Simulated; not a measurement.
# Collinear magnetic orders of CrO2

Aim: find out whether CrO2 carries moments, and which collinear order costs least.

Main program and level: unnamed code; PBEsol with U = 3.5 eV on Cr d; plane-wave spin-polarised DFT, collinear, default PAW files, self-consistent single point.

**1. The starting structure**

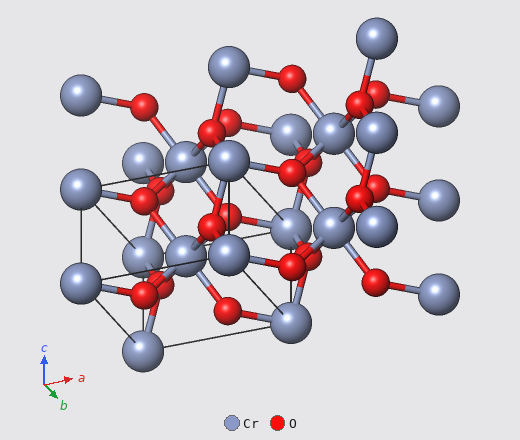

Start, viewed from a free direction; chromium light blue, oxygen red. 2×1×2 cells are drawn. Some periodic images of atoms are drawn too.

**2. Start 1: ferro ++**

A self-consistent run from these starting moments shows which magnetic state they lead to.

All moments start parallel, the simplest order.

input.yaml reads:

```yaml
crystal:
  lattice:
    - [4.421, 0.0, 0.0]
    - [0.0, 4.421, 0.0]
    - [0.0, 0.0, 2.917]
  atoms:
    - { symbol: Cr, position: [0.0, 0.0, 0.0], spin: 3.0 }
    - { symbol: Cr, position: [0.5, 0.5, 0.5], spin: 3.0 }
    - { symbol: O, position: [0.301, 0.301, 0.0] }
    - { symbol: O, position: [0.199, 0.801, 0.5] }
    - { symbol: O, position: [0.699, 0.699, 0.0] }
    - { symbol: O, position: [0.801, 0.199, 0.5] }
magnetization:
  spin_polarized: true
kpoints:
  mp_grid: { grid: [8, 8, 10] }
hamiltonian:
  xc: pbesol
  hubbard:
    sites: [{ species: Cr, l: d, u_eff: 3.5 }]
    projectors: ortho-atomic
scf:
  occupations: { method: fermi_dirac, width: 0.1 }
checkpoint:
  write: ground.run
  compress: false
  write_wavefunctions: false
  write_every: 100000
```

The run is started by

```console
$ dft run input.yaml --threads 4 --pin off --max-ram 15360MiB --backend cpu --events-out ev --progress --plain --runs-dir out
```

Numbers of over 12 decimals in the logs are rounded to 6 here.

The log of the run:

```text
Engine: dft, aarch64-unknown-linux-gnu
Pseudopotentials: kind: paw
Pseudopotential: Cr, paw, valence charge 14, recommended cutoff 420 eV (normal), Cr.paw
Pseudopotential: O, paw, valence charge 6, recommended cutoff 420 eV (normal), O.paw
Functional definition: PBEsol
  exchange = pbesol_x
  correlation = pbesol_c
Crystal: 6 atoms, lattice volume = 57.013 Å³
Basis set: ecut = 420 eV, 1121 PW (Γ)
Bands: 35, of which v1, the nominal top of the filled ones, is band 26 counted from 1 (25 counted from 0)
Symmetry: 16 space group operations
Space group: P42/mnm (ITA 136), of the structure as read, at distance tolerance 3.8e-5 Å
Magnetic group: BNS 136.495 (UNI 1155), of the structure as read, at distance tolerance 3.8e-5 Å
k-points: 90 of 640
Non-local potential: Cr, projectors of the file, l = 0: 3, l = 1: 2, l = 2: 3, l = 3: 1
Non-local potential: O, projectors of the file, l = 0: 2, l = 1: 2, l = 2: 1
PAW form: soft (Blöchl's): semilocal exchange-correlation on the pseudo side does not see the compensation charge
PAW frozen core: Cr, regenerated for the run's functional, and the local potential with it (the file was generated under x = pbe(κ = 0.804, μ = 0.219515), c = pbe(β = 0.066725))
PAW frozen core: O, regenerated for the run's functional, and the local potential with it (the file was generated under x = pbe(κ = 0.804, μ = 0.219515), c = pbe(β = 0.066725))
PAW one-centre angular grid: Cr, 590 points (default); XC on 64 Gauss nodes
PAW one-centre angular grid: O, 110 points (default); XC on 64 Gauss nodes
Initial density: superposition of atomic densities (chi_scale 0.1, normalization cell, long waves kept (reshape's long-wave potential 0.00 eV rms))
Starting moments: Σ|m| = 6 μB on 2 of 6 sites
Initial wavefunctions: pseudopotential atomic-orbital guess
Functional: x = pbesol(κ = 0.804, μ = 0.123457), c = pbesol(β = 0.046)
SCF iter   1: F=—  HF=-8935.645595 eV  |F-HF|=—  |Δ(HF+E_count)|=         —  Δρ=8.11e-2 (↑8.11e-2 ↓5.79e-2)  dr2=3.75e0  dr2_m=1.66e0  M=4.000 μB ∫|m|=5.738 μB  β_m=0.30  ethr=3.10e-3  ⟨swp⟩=5.2  Hψ=20545  notcnv=0
preconditioner: auto → Kerker (q_TF=auto, 2.687 Å⁻¹)  [metal: Δε(μ)=0.017 eV  Ē_g=11.451 eV  σ=0.100 eV  W_gap=0.04  n_scr=18 (ndim 8)  ℏωp=29.5 eV  f_vac=0.000  D(μ)=1.56/eV (n_scr^D=10)]
spin=Collinear: Kerker preconditioning applied to the charge; magnetization (m = ρ↑ − ρ↓) channel mixes plain (no charge-response kernel on spin).
SCF iter   2: F=—  HF=-8936.354380 eV  |F-HF|=—  |Δ(HF+E_count)|=   7.09e-1  Δρ=4.60e-2 (↑4.60e-2 ↓3.90e-2)  dr2=5.60e-1  dr2_m=7.21e-1  M=4.000 μB ∫|m|=6.002 μB  β_m=0.30  ethr=3.10e-3  ⟨swp⟩=2.4  Hψ=10931  notcnv=0  defer=109
SCF iter   3: F=—  HF=-8936.887296 eV  |F-HF|=—  |Δ(HF+E_count)|=   5.33e-1  Δρ=3.19e-2 (↑3.19e-2 ↓2.76e-2)  dr2=1.80e-1  dr2_m=3.68e-1  M=4.000 μB ∫|m|=6.060 μB  β_m=0.30  ethr=1.08e-3  ⟨swp⟩=2.0  Hψ=7899  notcnv=0  defer=109
SCF iter   4: F=—  HF=-8937.154461 eV  |F-HF|=—  |Δ(HF+E_count)|=   2.67e-1  Δρ=1.95e-2 (↑1.93e-2 ↓1.95e-2)  dr2=1.15e-2  dr2_m=1.92e-1  M=4.000 μB ∫|m|=6.082 μB  β_m=0.30  ethr=3.47e-4  ⟨swp⟩=2.7  Hψ=12590  notcnv=0  defer=114
SCF iter   5: F=—  HF=-8937.308547 eV  |F-HF|=—  |Δ(HF+E_count)|=   1.54e-1  Δρ=1.47e-2 (↑1.47e-2 ↓1.44e-2)  dr2=4.83e-3  dr2_m=1.09e-1  M=4.000 μB ∫|m|=6.058 μB  β_m=0.30  ethr=2.22e-5  ⟨swp⟩=2.3  Hψ=11137  notcnv=0  defer=114
SCF iter   6: F=—  HF=-8937.400196 eV  |F-HF|=—  |Δ(HF+E_count)|=   9.16e-2  Δρ=1.13e-2 (↑1.01e-2 ↓1.13e-2)  dr2=1.59e-2  dr2_m=5.66e-2  M=4.000 μB ∫|m|=6.085 μB  β_m=1.00  ethr=9.29e-6  ⟨swp⟩=2.0  Hψ=11928  notcnv=0  defer=114
SCF iter   7: F=—  HF=-8937.464526 eV  |F-HF|=—  |Δ(HF+E_count)|=   6.43e-2  Δρ=2.87e-3 (↑2.87e-3 ↓1.68e-3)  dr2=5.61e-3  dr2_m=1.16e-3  M=4.000 μB ∫|m|=6.084 μB  β_m=0.30  ethr=9.29e-6  ⟨swp⟩=2.0  Hψ=12439  notcnv=0  defer=115
SCF iter   8: F=—  HF=-8937.485250 eV  |F-HF|=—  |Δ(HF+E_count)|=   2.07e-2  Δρ=2.35e-3 (↑2.35e-3 ↓1.02e-3)  dr2=1.80e-3  dr2_m=1.21e-3  M=4.000 μB ∫|m|=6.068 μB  β_m=0.30  ethr=9.29e-6  ⟨swp⟩=2.4  Hψ=10125  notcnv=0  defer=109
Mixer restart at iter 8: flushing history
spin-set hold released at iteration 8 (site moments contracting): the magnetisation degrees of freedom join the quasi-Newton model from the next iteration; the mixer history was flushed
SCF iter   9: F=—  HF=-8937.497845 eV  |F-HF|=—  |Δ(HF+E_count)|=   1.26e-2  Δρ=1.99e-3 (↑1.99e-3 ↓9.65e-4)  dr2=5.03e-4  dr2_m=1.10e-3  M=4.000 μB ∫|m|=6.057 μB  β_m=0.65  ethr=3.46e-6  ⟨swp⟩=2.3  Hψ=9064  notcnv=0  defer=109
SCF iter  10: F=—  HF=-8937.517236 eV  |F-HF|=—  |Δ(HF+E_count)|=   1.94e-2  Δρ=2.58e-3 (↑2.58e-3 ↓2.80e-4)  dr2=3.26e-3  dr2_m=9.45e-4  M=4.000 μB ∫|m|=5.989 μB  β_m=0.63  ethr=9.68e-7  ⟨swp⟩=2.0  Hψ=10966  notcnv=0  defer=109
SCF iter  11: F=—  HF=-8937.517185 eV  |F-HF|=—  |Δ(HF+E_count)|=   5.11e-5  Δρ=8.23e-4 (↑5.86e-4 ↓8.23e-4)  dr2=1.19e-4  dr2_m=2.14e-4  M=4.000 μB ∫|m|=5.989 μB  β_m=0.82  ethr=9.68e-7  ⟨swp⟩=2.1  Hψ=11027  notcnv=0  defer=110
SCF iter  12: F=—  HF=-8937.517347 eV  |F-HF|=—  |Δ(HF+E_count)|=   1.62e-4  Δρ=1.87e-4 (↑1.87e-4 ↓1.70e-4)  dr2=1.66e-6  dr2_m=1.53e-5  M=4.000 μB ∫|m|=5.972 μB  β_m=0.91  ethr=2.28e-7  ⟨swp⟩=2.5  Hψ=10648  notcnv=0  defer=111
SCF iter  13: F=—  HF=-8937.517364 eV  |F-HF|=—  |Δ(HF+E_count)|=   1.66e-5  Δρ=1.13e-4 (↑1.13e-4 ↓3.29e-5)  dr2=4.49e-6  dr2_m=2.38e-6  M=4.000 μB ∫|m|=5.965 μB  β_m=0.95  ethr=3.20e-9  ⟨swp⟩=2.0  Hψ=11091  notcnv=0  defer=111
SCF iter  14: F=—  HF=-8937.517366 eV  |F-HF|=—  |Δ(HF+E_count)|=   1.83e-6  Δρ=4.08e-5 (↑4.08e-5 ↓1.72e-5)  dr2=1.46e-6  dr2_m=1.37e-7  M=4.000 μB ∫|m|=5.963 μB  β_m=0.98  ethr=3.20e-9  ⟨swp⟩=2.0  Hψ=10443  notcnv=0  defer=111
iter 15 met the thresholds in force, and the SCF goes on: an eigenvalue changes by 0.91 meV, over its tolerance of 0.50 meV (output.eigenvalues, Limitations)
SCF iter  15: F=-8937.517366 eV  HF=-8937.517366 eV  |F-HF|=4.51e-8  |Δ(HF+E_count)|=   2.32e-9  Δρ=7.00e-6 (↑7.00e-6 ↓2.99e-6)  dr2=5.13e-8  dr2_m=4.41e-9  M=4.000 μB ∫|m|=5.963 μB  β_m=0.99  ethr=1.92e-10  ⟨swp⟩=1.3  Hψ=14626  notcnv=0
SCF iter  16: F=-8937.517366 eV  HF=-8937.517366 eV  |F-HF|=1.88e-8  |Δ(HF+E_count)|=   7.09e-9  Δρ=4.99e-6 (↑4.99e-6 ↓1.95e-6)  dr2=2.27e-8  dr2_m=1.38e-9  M=4.000 μB ∫|m|=5.963 μB  ethr=9.86e-11  ⟨swp⟩=1.0  Hψ=17643  notcnv=0
SCF 1 converged in 16 iterations: F = -8937.517366 eV  dr2 = 2.27e-8
  greatest PAW one-centre occupation: 1.000 electrons in one spin orbital (limit 2), on the Cr atom at site 1 (counted from 0), in its partial waves of l = 0
SCF converged after 16 iterations
an eigenvalue changed by more than its tolerance at an iteration that met the thresholds in force, so the SCF went on 1 time: the last check found none over its tolerance
Magnetization: 4.0000 μB (28.0000 up, 24.0000 down)
Absolute magnetization: 5.9631 μB (∫|ρ↑−ρ↓|, with the PAW one-centre terms)
Spin contamination: 0.4683 ħ² per cell (⟨S²⟩ above its minimum at these occupations)
Per-site moments (μB) at R_I (Å): [(1.976311, 0.776294), (1.976311, 0.776294), (-0.221104, 0.776294), (-0.221104, 0.776294), (-0.221104, 0.776294), (-0.221104, 0.776294)]
Free energy (F): -8937.517366 eV
Harris-Foulkes:  -8937.517366 eV  (|F-HF|=1.88e-8)
Internal energy: -8937.480282 eV  (E = F + TS)
E sigma→0 (E₀):  -8937.498824 eV
Entropy (-TS):   -0.037083 eV (-6.181 meV/atom)
Fermi energy:    10.263045 eV
--- Per-component energies (eV) ---
  E_band       = -510.924675
  E_kinetic    = 1374.901173
  E_local      = -4407.430634  (includes V_loc(G=0)·N_el)
  E_nonlocal   = 350.459516
  E_hartree    = 1755.056922
  E_xc         = -565.647282
  E_vxc        = -725.207439  (∫ρ·V_xc dr)
  E_hubbard    = 5.400294  (on-site DFT+U / exact-exchange correction)
  E_vhub       = -4.231983  (the Hubbard potential's part of the band-sum identity)
  E_paw        = -2938.549888  (= ΣΔE_a)
  E_vpaw       = -609.534079  (= ΣTr[D̂ρ^β])
  E_aug_tail   = 0.010918  (compensation charges beyond the density's cutoff)
  E_ewald      = -4512.142452
  E_core_change = 0.461151  (= ΣΔE_core)
  E_smearing   = -0.037083  (= −TS)
  E_closure    = 0.000000  (closes the sum)
  Σ components = -8937.517366   (vs F -8937.517366, Δ=0.00e0)
Occupation matrices written to <dir>
```

Run time: 11 s. Hardware: 4 threads of Arm Neoverse V1, shared host; peak memory 0.6 GiB; 39 s of CPU time.

Site moment by atom:

```csv
atom,site moment (μB)
Cr1,1.98
Cr2,1.98
O3,-0.22
O4,-0.22
O5,-0.22
O6,-0.22
```

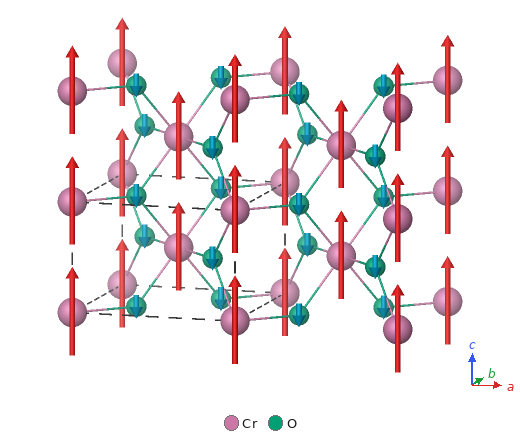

Site moment as arrows, the longest 1.98 μB. Up and down stand for the sign. Arrows give size and sign along the axis of quantisation, drawn up and down the page. Each arrow also spans its atom, so small moments look longer than they are. The two directions have two colours. 2×1×2 cells are drawn. Some periodic images of atoms are drawn too.

The run ends ferromagnetic, with moments up to 1.98 μB.

**3. Order 2, typed as antiferro q=(0,0,1/2) +−+−**

Wavevectors q are in fractions of the reciprocal vectors of the first cell as typed.

Now an order with opposed moments, at the same cutoff and smearing.

The shells start from the occupation matrices of the lowest run so far, in the hope that the orders share one orbital state.

The cell is doubled to 12 atoms to hold this order.

input.yaml reads:

```yaml
crystal:
  lattice:
    - [4.421, 0.0, 0.0]
    - [0.0, 4.421, 0.0]
    - [0.0, 0.0, 5.834]
  atoms:
    - { symbol: Cr, position: [0.0, 0.0, 0.0], spin: 3.0 }
    - { symbol: Cr, position: [0.0, 0.0, 0.5], spin: -3.0 }
    - { symbol: Cr, position: [0.5, 0.5, 0.25], spin: 3.0 }
    - { symbol: Cr, position: [0.5, 0.5, 0.75], spin: -3.0 }
    - { symbol: O, position: [0.301, 0.301, 0.0] }
    - { symbol: O, position: [0.301, 0.301, 0.5] }
    - { symbol: O, position: [0.199, 0.801, 0.25] }
    - { symbol: O, position: [0.199, 0.801, 0.75] }
    - { symbol: O, position: [0.699, 0.699, 0.0] }
    - { symbol: O, position: [0.699, 0.699, 0.5] }
    - { symbol: O, position: [0.801, 0.199, 0.25] }
    - { symbol: O, position: [0.801, 0.199, 0.75] }
magnetization:
  spin_polarized: true
kpoints:
  mp_grid: { grid: [8, 8, 5] }
hamiltonian:
  xc: pbesol
  hubbard:
    occupation_matrices:
      a0_more:
        matrix:
          - [0.8133, 0.0, 0.0, 0.0, 0.2519]
          - [0.0, 0.6383, 0.2376, 0.0, 0.0]
          - [0.0, 0.2376, 0.6383, 0.0, 0.0]
          - [0.0, 0.0, 0.0, 0.6887, 0.0]
          - [0.2519, 0.0, 0.0, 0.0, 0.5951]
      a0_less:
        matrix:
          - [0.1479, 0.0, 0.0, 0.0, -0.0924]
          - [0.0, 0.2043, -0.0829, 0.0, 0.0]
          - [0.0, -0.0829, 0.2043, 0.0, 0.0]
          - [0.0, 0.0, 0.0, 0.1331, 0.0]
          - [-0.0924, 0.0, 0.0, 0.0, 0.2319]
      a1_more:
        matrix:
          - [0.8133, 0.0, 0.0, 0.0, -0.2519]
          - [0.0, 0.6383, -0.2376, 0.0, 0.0]
          - [0.0, -0.2376, 0.6383, 0.0, 0.0]
          - [0.0, 0.0, 0.0, 0.6887, 0.0]
          - [-0.2519, 0.0, 0.0, 0.0, 0.5951]
      a1_less:
        matrix:
          - [0.1479, 0.0, 0.0, 0.0, 0.0924]
          - [0.0, 0.2043, 0.0829, 0.0, 0.0]
          - [0.0, 0.0829, 0.2043, 0.0, 0.0]
          - [0.0, 0.0, 0.0, 0.1331, 0.0]
          - [0.0924, 0.0, 0.0, 0.0, 0.2319]
    sites:
      - { site: 0, l: d, u_eff: 3.5, starting_ns: [{ spin: up, occupation_matrix: a0_more }, { spin: down, occupation_matrix: a0_less }] }
      - { site: 1, l: d, u_eff: 3.5, starting_ns: [{ spin: up, occupation_matrix: a0_less }, { spin: down, occupation_matrix: a0_more }] }
      - { site: 2, l: d, u_eff: 3.5, starting_ns: [{ spin: up, occupation_matrix: a1_more }, { spin: down, occupation_matrix: a1_less }] }
      - { site: 3, l: d, u_eff: 3.5, starting_ns: [{ spin: up, occupation_matrix: a1_less }, { spin: down, occupation_matrix: a1_more }] }
    projectors: ortho-atomic
scf:
  occupations: { method: fermi_dirac, width: 0.1 }
  lower_state_search: "off"
checkpoint:
  write: ground.run
  compress: false
  write_wavefunctions: false
  write_every: 100000
```

The log of the run:

```text
[...]
Crystal: 12 atoms, lattice volume = 114.027 Å³
Basis set: ecut = 420 eV, 2259 PW (Γ)
Bands: 70, of which v1, the nominal top of the filled ones, is band 52 counted from 1 (51 counted from 0)
Symmetry: 8 space group operations
[...]
k-points: 45 of 320 (time reversal used)
[...]
Starting moments: Σ|m| = 12 μB on 4 of 12 sites
Starting magnetic order: antiferromagnet; a translation exchanges its spin sublattices: spin-degenerate at every k-point
[...]
SCF iter   1: F=—  HF=-17873.256618 eV  |F-HF|=—  |Δ(HF+E_count)|=         —  Δρ=8.27e-2 (↑8.27e-2 ↓8.27e-2)  dr2=1.25e1  dr2_m=4.10e0  M=0.000 μB ∫|m|=9.816 μB  β_m=0.30  ethr=3.10e-3  ⟨swp⟩=4.9  Hψ=9585  notcnv=0  defer=114
[...]
SCF iter  15: F=-17874.172496 eV  HF=-17874.172496 eV  |F-HF|=1.04e-8  |Δ(HF+E_count)|=   1.81e-8  Δρ=1.90e-6 (↑1.90e-6 ↓1.90e-6)  dr2=1.21e-8  dr2_m=5.95e-10  M=0.000 μB ∫|m|=10.087 μB  ethr=9.62e-11  ⟨swp⟩=2.0  Hψ=5611  notcnv=0
SCF 1 converged in 15 iterations: F = -17874.172496 eV  dr2 = 1.21e-8
[...]
SCF converged after 15 iterations
Magnetization: 0.0000 μB (52.0000 up, 52.0000 down)
Absolute magnetization: 10.1004 μB (∫|ρ↑−ρ↓|, with the PAW one-centre terms)
[...]
Per-site moments (μB) at R_I (Å): [(1.818381, 0.776294), (-1.818381, 0.776294), (1.818381, 0.776294), (-1.818381, 0.776294), (-0.098900, 0.776294), (0.098900, 0.776294), (-0.098900, 0.776294), (0.098900, 0.776294), (-0.098900, 0.776294), (0.098900, 0.776294), (-0.098900, 0.776294), (0.098900, 0.776294)]
Free energy (F): -17874.172496 eV
[...]
Internal energy: -17874.091920 eV  (E = F + TS)
E sigma→0 (E₀):  -17874.132208 eV
Entropy (-TS):   -0.080575 eV (-6.715 meV/atom)
Fermi energy:    10.070010 eV
[...]
--- Specified on-site occupations, and those of the state reported ---
  electrons in the specified blocks: 17.1808 specified, 17.0928 found
  site 3 (l=d) ↓: largest change of an orbital's occupation 0.1413; electrons 3.3737 specified, 3.2472 found; spectral distance 0.1527
  site 0 (l=d) ↑: largest change of an orbital's occupation 0.1413; electrons 3.3737 specified, 3.2472 found; spectral distance 0.1527
[...]
Occupation matrices written to <dir>
```

It took 17 s on 4 threads; peak memory 0.8 GiB.

Site moment by atom:

```csv
atom,site moment (μB)
Cr1,1.82
Cr2,-1.82
Cr3,1.82
Cr4,-1.82
O5,-0.10
O6,0.10
O7,-0.10
O8,0.10
O9,-0.10
O10,0.10
O11,-0.10
O12,0.10
```

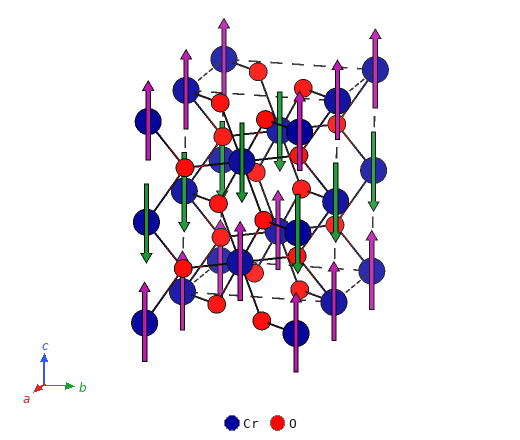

Site moment as arrows, the longest 1.82 μB. Up and down stand for the sign. Arrows give size and sign along the axis of quantisation, drawn up and down the page. The two directions have two colours. 2×1×1 cells are drawn. Some periodic images of atoms are drawn too.

The run ends antiferromagnetic, with moments up to 1.82 μB, 71.9 meV an atom above the first run in free energy.

**4. Run 3 (antiferro +−)**

A self-consistent run from these starting moments shows which magnetic state they lead to.

The shells start from the occupation matrices of the lowest run so far, in the hope that the orders share one orbital state.

input.yaml reads:

```yaml
crystal:
  lattice:
    - [4.421, 0.0, 0.0]
    - [0.0, 4.421, 0.0]
    - [0.0, 0.0, 2.917]
  atoms:
    - { symbol: Cr, position: [0.0, 0.0, 0.0], spin: 3.0 }
    - { symbol: Cr, position: [0.5, 0.5, 0.5], spin: -3.0 }
    - { symbol: O, position: [0.301, 0.301, 0.0] }
    - { symbol: O, position: [0.199, 0.801, 0.5] }
    - { symbol: O, position: [0.699, 0.699, 0.0] }
    - { symbol: O, position: [0.801, 0.199, 0.5] }
magnetization:
  spin_polarized: true
kpoints:
  mp_grid: { grid: [8, 8, 10] }
hamiltonian:
  xc: pbesol
  hubbard:
    occupation_matrices:
      a0_more:
        matrix:
          - [0.8133, 0.0, 0.0, 0.0, 0.2519]
          - [0.0, 0.6383, 0.2376, 0.0, 0.0]
          - [0.0, 0.2376, 0.6383, 0.0, 0.0]
          - [0.0, 0.0, 0.0, 0.6887, 0.0]
          - [0.2519, 0.0, 0.0, 0.0, 0.5951]
      a0_less:
        matrix:
          - [0.1479, 0.0, 0.0, 0.0, -0.0924]
          - [0.0, 0.2043, -0.0829, 0.0, 0.0]
          - [0.0, -0.0829, 0.2043, 0.0, 0.0]
          - [0.0, 0.0, 0.0, 0.1331, 0.0]
          - [-0.0924, 0.0, 0.0, 0.0, 0.2319]
      a1_more:
        matrix:
          - [0.8133, 0.0, 0.0, 0.0, -0.2519]
          - [0.0, 0.6383, -0.2376, 0.0, 0.0]
          - [0.0, -0.2376, 0.6383, 0.0, 0.0]
          - [0.0, 0.0, 0.0, 0.6887, 0.0]
          - [-0.2519, 0.0, 0.0, 0.0, 0.5951]
      a1_less:
        matrix:
          - [0.1479, 0.0, 0.0, 0.0, 0.0924]
          - [0.0, 0.2043, 0.0829, 0.0, 0.0]
          - [0.0, 0.0829, 0.2043, 0.0, 0.0]
          - [0.0, 0.0, 0.0, 0.1331, 0.0]
          - [0.0924, 0.0, 0.0, 0.0, 0.2319]
    sites:
      - { site: 0, l: d, u_eff: 3.5, starting_ns: [{ spin: up, occupation_matrix: a0_more }, { spin: down, occupation_matrix: a0_less }] }
      - { site: 1, l: d, u_eff: 3.5, starting_ns: [{ spin: up, occupation_matrix: a1_less }, { spin: down, occupation_matrix: a1_more }] }
    projectors: ortho-atomic
scf:
  occupations: { method: fermi_dirac, width: 0.1 }
  lower_state_search: "off"
checkpoint:
  write: ground.run
  compress: false
  write_wavefunctions: false
  write_every: 100000
```

The log of the run:

```text
[...]
Crystal: 6 atoms, lattice volume = 57.013 Å³
Basis set: ecut = 420 eV, 1121 PW (Γ)
Bands: 35, of which v1, the nominal top of the filled ones, is band 26 counted from 1 (25 counted from 0)
Symmetry: 8 space group operations
[...]
k-points: 126 of 640
[...]
Starting moments: Σ|m| = 6 μB on 2 of 6 sites
[...]
Free energy (F): -8936.956915 eV
[...]
Internal energy: -8936.898833 eV  (E = F + TS)
E sigma→0 (E₀):  -8936.927874 eV
Entropy (-TS):   -0.058082 eV (-9.680 meV/atom)
Fermi energy:    10.193054 eV
[...]
--- Specified on-site occupations, and those of the state reported ---
  electrons in the specified blocks: 8.5904 specified, 8.5332 found
[...]
Occupation matrices written to <dir>
[key lines of the parts left out:]
SCF converged after 17 iterations
Magnetization: 0.0000 μB (26.0000 up, 26.0000 down)
```

The job ended after 13 s (4 threads; peak memory 0.68 GiB).

Site moment by atom:

```csv
atom,site moment (μB)
Cr1,1.75
Cr2,-1.75
O3,0.01
O4,-0.01
O5,0.01
O6,-0.01
```

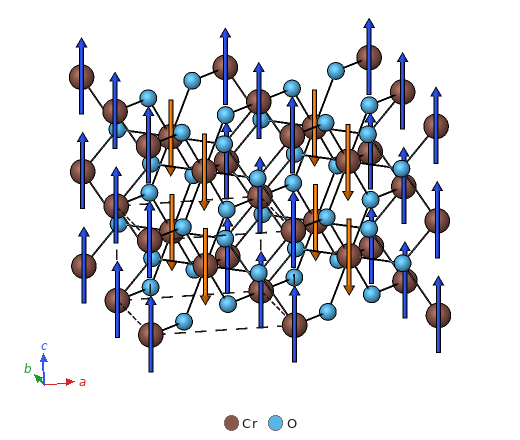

Site moment as arrows, the longest 1.75 μB. Up and down stand for the sign. Arrows give size and sign along the axis of quantisation, drawn up and down the page. The two directions have two colours. 2×2×2 cells are drawn. Some periodic images of atoms are drawn too.

The run ends antiferromagnetic, with moments up to 1.75 μB, 93.4 meV an atom above the first run in free energy.

[end of part 1 of 2]

[Logs and program files are shortened in this print: banners, set-up blocks, solver, clock and traceback lines can be left out without a mark of their own.]

[Logs are printed without paths, hosts, clocks, repeated set-up lines and the standing remarks that a program may print on its own settings, such as how far it seeks lower states.]

[Hosts, paths, dates, database ids (printed as entryN), source tags and the programs' standing remarks are cut or masked in the printed files.]

[Where a cell is said to come from a database of computed structures, the database is the Materials Project.]
